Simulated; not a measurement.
# C3H8BCl: single points with varied inputs

How do the results and run time of C3H8BCl respond when the settings are drawn wide?

Method: the settings change from run to run; program: unnamed code, Gaussian basis.

### Step 1. The molecule

The geometry comes from an earlier relaxation with PBE0-D4 in a triple-zeta def2 set; it is a stationary point, not always the lowest conformer.

SMILES `CC(C)BCl`, 13 atoms, charge 0, spin multiplicity 1.

Atoms are counted from 1 here; the program's logs count them from 0.

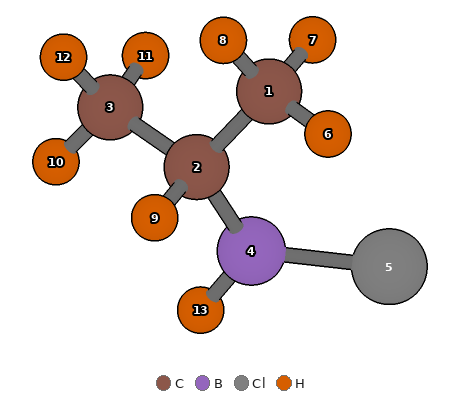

The structure; carbon brown, boron purple, chlorine grey, hydrogen orange; atoms are numbered from 1 in the order of the file.

Coordinates:

```xyz
13
charge 0, multiplicity 1
C    -1.2740   -0.5499    0.3241
C     0.0502    0.1995    0.3087
C     1.2324   -0.7374    0.0308
B     0.1343    1.4612   -0.6010
Cl   -1.2426    2.0912   -1.4774
H    -2.1098    0.1064    0.5736
H    -1.4859   -0.9867   -0.6558
H    -1.2542   -1.3656    1.0521
H     0.2220    0.6271    1.3140
H     2.1879   -0.2093    0.0644
H     1.1409   -1.1977   -0.9571
H     1.2655   -1.5460    0.7657
H     1.1536    2.0725   -0.7274
```

### Step 2. revPBE0/STO-3G

Options: charge -1, multiplicity 2, atoms shaken by 0.15 Å.

Input file in.yaml:

```yaml
crystal:
  periodic: [false, false, false]
  atoms:
    - {symbol: C, position_ang: [-1.198277, -0.520722, 0.107318]}
    - {symbol: C, position_ang: [0.044867, 0.209998, 0.435852]}
    - {symbol: C, position_ang: [1.282060, -0.848171, 0.040033]}
    - {symbol: B, position_ang: [0.213560, 1.432915, -0.194271]}
    - {symbol: Cl, position_ang: [-1.402470, 2.015820, -1.685065]}
    - {symbol: H, position_ang: [-2.085574, 0.120670, 0.621161]}
    - {symbol: H, position_ang: [-1.600648, -0.811628, -0.636976]}
    - {symbol: H, position_ang: [-1.341752, -1.283667, 0.912877]}
    - {symbol: H, position_ang: [0.320572, 0.680463, 1.488550]}
    - {symbol: H, position_ang: [2.320984, -0.118643, -0.136766]}
    - {symbol: H, position_ang: [1.221768, -1.115147, -0.995828]}
    - {symbol: H, position_ang: [1.081125, -1.541201, 0.680955]}
    - {symbol: H, position_ang: [1.241452, 2.216261, -0.676594]}
basis:
  gaussian: {orbitals: STO-3G}
total_charge: -1
magnetization: {spin_polarized: true, initial_magnetization: 1}
hamiltonian: {xc: {name: revPBE0}}
```

The run is started by

```console
dft run in.yaml --threads 4 --pin off --events-out ev --progress --plain --max-ram 10444MiB
```

The program printed:

```text
Functional definition: revPBE0
  name "revPBE0"
  cite "Zhang & Yang, Phys. Rev. Lett. 80, 890 (1998) doi:10.1103/PhysRevLett.80.890"
  cite "Adamo & Barone, J. Chem. Phys. 110, 6158 (1999) doi:10.1063/1.478522"
  cite "Perdew, Burke & Ernzerhof, Phys. Rev. Lett. 77, 3865 (1996) doi:10.1103/PhysRevLett.77.3865"
  parameter a = 0.25
  parameter kappa = 1.245
  parameter beta = 0.06672455060314922
  exchange = (1 - a)*pbe_x(kappa = kappa, mu = beta*pi^2/3) + a*exact_x
  correlation = pbe_c(beta = beta)
487 factors; integrals over basis functions are off by at most 7.8e-5 eV
mean field evaluation 1: about -16244.2015 eV, gradient 1.5e1 eV
mean field evaluation 2: about -16245.0075 eV, gradient 1.4e1 eV
mean field evaluation 4: about -16246.2041 eV, gradient 3.9e-1 eV
mean field evaluation 8: about -16246.1680 eV, gradient 2.6e-2 eV
mean field evaluation 16: about -16246.1680 eV, gradient 5.6e-5 eV
mean field -16246.16795566 eV, -597.0356603222 hartree, gradient 5.6e-5 eV, S^2 0.756325; 0 other end points of the search recorded, 0 dependent functions left out
reference -16246.16797824 eV, -597.0356611522 hartree; 25, 24 occupied and 12, 13 virtual orbitals, 487 factors
Total energy: -16246.16797824 eV, -597.0356611522 hartree
```

Wall time 0.8 s (4 threads of Arm Neoverse V1, shared host).

⟨S²⟩ 0.756.

### Step 3. PBE-QIDH/x2c-TZVPPall

Input file in.yaml:

```yaml
crystal:
  periodic: [false, false, false]
  atoms:
    - {symbol: C, position_ang: [-1.273992, -0.549935, 0.324061]}
    - {symbol: C, position_ang: [0.050178, 0.199518, 0.308698]}
    - {symbol: C, position_ang: [1.232425, -0.737380, 0.030821]}
    - {symbol: B, position_ang: [0.134314, 1.461175, -0.600994]}
    - {symbol: Cl, position_ang: [-1.242589, 2.091186, -1.477365]}
    - {symbol: H, position_ang: [-2.109768, 0.106427, 0.573587]}
    - {symbol: H, position_ang: [-1.485878, -0.986709, -0.655789]}
    - {symbol: H, position_ang: [-1.254167, -1.365583, 1.052084]}
    - {symbol: H, position_ang: [0.221969, 0.627059, 1.314031]}
    - {symbol: H, position_ang: [2.187903, -0.209285, 0.064380]}
    - {symbol: H, position_ang: [1.140857, -1.197745, -0.957082]}
    - {symbol: H, position_ang: [1.265538, -1.546008, 0.765736]}
    - {symbol: H, position_ang: [1.153611, 2.072480, -0.727369]}
basis:
  gaussian: {orbitals: x2c-TZVPPall}
hamiltonian: {xc: {name: PBE-QIDH}}
```

Launched as before.

The program printed (excerpt; [...] marks lines left out):

```text
Functional definition: PBE-QIDH
  name "PBE-QIDH"
  cite "Brémond, Sancho-García, Pérez-Jiménez & Adamo, J. Chem. Phys. 141, 031101 (2014) doi:10.1063/1.4890314"
  cite "Perdew, Burke & Ernzerhof, Phys. Rev. Lett. 77, 3865 (1996) doi:10.1103/PhysRevLett.77.3865"
[...]
1621 factors; integrals over basis functions are off by at most 1.2e-3 eV
[...]
mean field -16463.08094495 eV, -605.0070656499 hartree, gradient 8.9e-6 eV, S^2 0.000000; 0 other end points of the search recorded, 0 dependent functions left out
9 core orbitals not correlated: weight in the atoms' cores, before any rotation towards them, 1.000 or more for the frozen orbitals, at most 0.000 for the correlated occupied ones
reference -16463.08095871 eV, -605.0070661555 hartree; 15, 15 occupied and 254, 254 virtual orbitals, 1621 factors
second order -25.13692412 eV of doubles, -0.00000000 eV of singles
Total energy: -16471.45993342 eV, -605.3149877966 hartree
Relativity: scalar
```

It took 6.5 s on 4 threads of Arm Neoverse V1, shared host; peak memory 0.8 GiB.

### Step 4. r2SCANh/def2-TZVPP

Set apart from the defaults: multiplicity 3.

Changes to in.yaml since step 3:

```diff
@@ -17,3 +17,5 @@
 basis:
-  gaussian: {orbitals: x2c-TZVPPall}
-hamiltonian: {xc: {name: PBE-QIDH}}
+  gaussian: {orbitals: def2-TZVPP}
+magnetization: {spin_polarized: true, initial_magnetization: 2}
+hamiltonian: {xc: {name: r2SCANh}}
+output: {forces: true}
```

Launched as before.

The program printed (excerpt; [...] marks lines left out):

```text
Functional definition: r2SCANh
  name "r2SCANh"
  cite "Bursch, Neugebauer, Ehlert & Grimme, J. Chem. Phys. 156, 134105 (2022) doi:10.1063/5.0086040"
  cite "Furness, Kaplan, Ning, Perdew & Sun, J. Phys. Chem. Lett. 11, 8208 (2020) doi:10.1021/acs.jpclett.0c02405"
  cite "Furness, Kaplan, Ning, Perdew & Sun, J. Phys. Chem. Lett. 11, 9248 (2020) doi:10.1021/acs.jpclett.0c03077"
  parent r2scan
[...]
1475 factors; their error is unknown
[...]
mean field -16435.35372814 eV, -603.9881092265 hartree, gradient 6.2e-5 eV, S^2 2.008511; 0 other end points of the search recorded, 0 dependent functions left out
[...]
reference -16435.35374310 eV, -603.9881097761 hartree; 25, 23 occupied and 253, 255 virtual orbitals, 1475 factors
Total energy: -16435.35374310 eV, -603.9881097761 hartree
Atom 0 at    -1.273992    -0.549935     0.324061 Å, force    -0.285732     0.435149    -0.650499 eV/Å
[...]
Atom 3 at     0.134314     1.461175    -0.600994 Å, force    -0.798513     1.927253    -1.958563 eV/Å
Atom 4 at    -1.242589     2.091186    -1.477365 Å, force    -0.222724     0.154291    -0.117012 eV/Å
Atom 5 at    -2.109768     0.106427     0.573587 Å, force     0.103653    -0.051098     0.019987 eV/Å
Atom 6 at    -1.485878    -0.986709    -0.655789 Å, force     0.021991    -0.018106     0.090219 eV/Å
Atom 7 at    -1.254167    -1.365583     1.052084 Å, force     0.259148     0.067373     0.035353 eV/Å
Atom 8 at     0.221969     0.627059     1.314031 Å, force    -0.102220     0.032474    -0.075928 eV/Å
Atom 9 at     2.187903    -0.209285     0.064380 Å, force    -0.165059    -0.036380     0.030026 eV/Å
Atom 10 at     1.140857    -1.197745    -0.957082 Å, force    -0.010802     0.036483     0.065365 eV/Å
Atom 11 at     1.265538    -1.546008     0.765736 Å, force    -0.115209    -0.051605     0.171642 eV/Å
Atom 12 at     1.153611     2.072480    -0.727369 Å, force     0.517618    -0.055067     0.213811 eV/Å
Dipole moment:    -0.008588    -0.337668     0.243632 e Å
```

Wall time 14 s (4 threads of Arm Neoverse V1, shared host); peak memory 1 GiB.

Largest force 3.874 eV/Å, dipole 2.00 D, ⟨S²⟩ 2.009.

### Step 5. B97M-V/cc-pVTZ

Changes to in.yaml since step 4:

```diff
@@ -17,5 +17,4 @@
 basis:
-  gaussian: {orbitals: def2-TZVPP}
-magnetization: {spin_polarized: true, initial_magnetization: 2}
-hamiltonian: {xc: {name: r2SCANh}}
+  gaussian: {orbitals: cc-pVTZ}
+hamiltonian: {xc: {name: B97M-V}}
 output: {forces: true}
```

The command is unchanged.

The program printed (excerpt; [...] marks lines left out):

```text
Functional definition: B97M-V
  name "B97M-V"
  cite "Mardirossian & Head-Gordon, J. Chem. Phys. 142, 074111 (2015) doi:10.1063/1.4907719"
  cite "Becke, J. Chem. Phys. 107, 8554 (1997) doi:10.1063/1.475007"
  cite "Vydrov & Van Voorhis, J. Chem. Phys. 133, 244103 (2010) doi:10.1063/1.3521275"
  # Of w^i u^j: cxij and so on, Table III.
[...]
  gx(w, u) = cx00 + cx01*u + cx02*u^2 + (cx10 + cx11*u)*w
  gss(w, u) = css00 + css02*u^2 + css10*w + (css32*w^3 + css42*w^4)*u^2
  gos(w, u) = cos00 + cos01*u + cos03*u^3 + cos10*w + cos32*w^3*u^2
[...]
      + integral(e_c_pw_mod_opposite_spin*gos(b97_w_opposite, b97_u_opposite)) + vv10(b, c)
1457 factors; their error is unknown
[...]
mean field -16440.79505459 eV, -604.1880742850 hartree, gradient 6.0e-5 eV, S^2 0.000000; 0 other end points of the search recorded, 0 dependent functions left out
[...]
Atom 3 at     0.134314     1.461175    -0.600994 Å, force     0.077612    -0.041716     0.068694 eV/Å
Atom 4 at    -1.242589     2.091186    -1.477365 Å, force    -0.047379     0.013527    -0.025310 eV/Å
Atom 5 at    -2.109768     0.106427     0.573587 Å, force     0.161223    -0.138003    -0.054608 eV/Å
Atom 6 at    -1.485878    -0.986709    -0.655789 Å, force     0.038854     0.080431     0.180547 eV/Å
Atom 7 at    -1.254167    -1.365583     1.052084 Å, force    -0.010142     0.147213    -0.143259 eV/Å
Atom 8 at     0.221969     0.627059     1.314031 Å, force    -0.026531    -0.075554    -0.145531 eV/Å
Atom 9 at     2.187903    -0.209285     0.064380 Å, force    -0.191260    -0.113731    -0.010846 eV/Å
Atom 10 at     1.140857    -1.197745    -0.957082 Å, force     0.015525     0.083581     0.186795 eV/Å
Atom 11 at     1.265538    -1.546008     0.765736 Å, force    -0.000144     0.141699    -0.148206 eV/Å
Atom 12 at     1.153611     2.072480    -0.727369 Å, force    -0.068959    -0.068395     0.020390 eV/Å
Dipole moment:     0.107194    -0.172375     0.176466 e Å
```

Wall time 11 s (4 threads of Arm Neoverse V1, shared host); peak memory 0.45 GiB.

Largest force 0.223 eV/Å, dipole 1.29 D.

### Step 6. B2GP-PLYP/cc-pVDZ

Set apart from the defaults: atoms shaken by 0.08 Å, relativity set to scalar.

Input file in.yaml:

```yaml
crystal:
  periodic: [false, false, false]
  atoms:
    - {symbol: C, position_ang: [-1.223929, -0.571006, 0.321710]}
    - {symbol: C, position_ang: [-0.024701, 0.305828, 0.422878]}
    - {symbol: C, position_ang: [1.243726, -0.818908, 0.196063]}
    - {symbol: B, position_ang: [0.019690, 1.384345, -0.564210]}
    - {symbol: Cl, position_ang: [-1.170854, 2.194119, -1.583616]}
    - {symbol: H, position_ang: [-2.178061, 0.283897, 0.537510]}
    - {symbol: H, position_ang: [-1.469804, -0.912428, -0.690343]}
    - {symbol: H, position_ang: [-1.331547, -1.461180, 1.035487]}
    - {symbol: H, position_ang: [0.257420, 0.636032, 1.332733]}
    - {symbol: H, position_ang: [2.208982, -0.365952, 0.057896]}
    - {symbol: H, position_ang: [1.124491, -1.163011, -0.915154]}
    - {symbol: H, position_ang: [1.211368, -1.544352, 0.882508]}
    - {symbol: H, position_ang: [1.130585, 1.967873, -0.653670]}
basis:
  gaussian: {orbitals: cc-pVDZ}
hamiltonian: {xc: {name: B2GP-PLYP}, pseudopotentials: {relativity: scalar}}
output: {forces: true}
```

Same command.

The program printed (excerpt; [...] marks lines left out):

```text
Functional definition: B2GP-PLYP
  name "B2GP-PLYP"
  cite "Karton, Tarnopolsky, Lamère, Schatz & Martin, J. Phys. Chem. A 112, 12868 (2008) doi:10.1021/jp801805p"
  cite "Becke, Phys. Rev. A 38, 3098 (1988) doi:10.1103/PhysRevA.38.3098"
  cite "Lee, Yang & Parr, Phys. Rev. B 37, 785 (1988) doi:10.1103/PhysRevB.37.785"
[...]
1062 factors; integrals over basis functions are off by at most 1.3e-3 eV
[...]
mean field -16456.32976419 eV, -604.7589643331 hartree, gradient 2.6e-6 eV, S^2 0.000000; 0 other end points of the search recorded, 0 dependent functions left out
9 core orbitals not correlated: weight in the atoms' cores, before any rotation towards them, 1.000 or more for the frozen orbitals, at most 0.000 for the correlated occupied ones
reference -16456.32988492 eV, -604.7589687696 hartree; 15, 15 occupied and 90, 90 virtual orbitals, 1062 factors
[...]
Atom 3 at     0.019690     1.384345    -0.564210 Å, force     2.755757     3.606043    -1.722317 eV/Å
Atom 4 at    -1.170854     2.194119    -1.583616 Å, force    -0.369573    -0.563925     0.158688 eV/Å
Atom 5 at    -2.178061     0.283897     0.537510 Å, force     2.125067    -2.918500    -0.326182 eV/Å
Atom 6 at    -1.469804    -0.912428    -0.690343 Å, force     0.400511    -0.047928    -0.123938 eV/Å
Atom 7 at    -1.331547    -1.461180     1.035487 Å, force     0.243874     1.310950    -0.728946 eV/Å
Atom 8 at     0.257420     0.636032     1.332733 Å, force     0.380082     1.594181     3.835270 eV/Å
Atom 9 at     2.208982    -0.365952     0.057896 Å, force     0.853616     0.667833     0.822555 eV/Å
Atom 10 at     1.124491    -1.163011    -0.915154 Å, force    -0.275206    -0.270892     1.998552 eV/Å
Atom 11 at     1.211368    -1.544352     0.882508 Å, force    -0.283610    -3.186414     2.890689 eV/Å
Atom 12 at     1.130585     1.967873    -0.653670 Å, force    -0.871746    -0.443529    -0.060254 eV/Å
Dipole moment:     0.127742    -0.260883     0.196773 e Å
```

Run time: 4.5 s. Hardware: 4 threads of Arm Neoverse V1, shared host; peak memory 0.28 GiB.

Largest force 7.903 eV/Å, dipole 1.69 D.

[end of part 1 of 2]
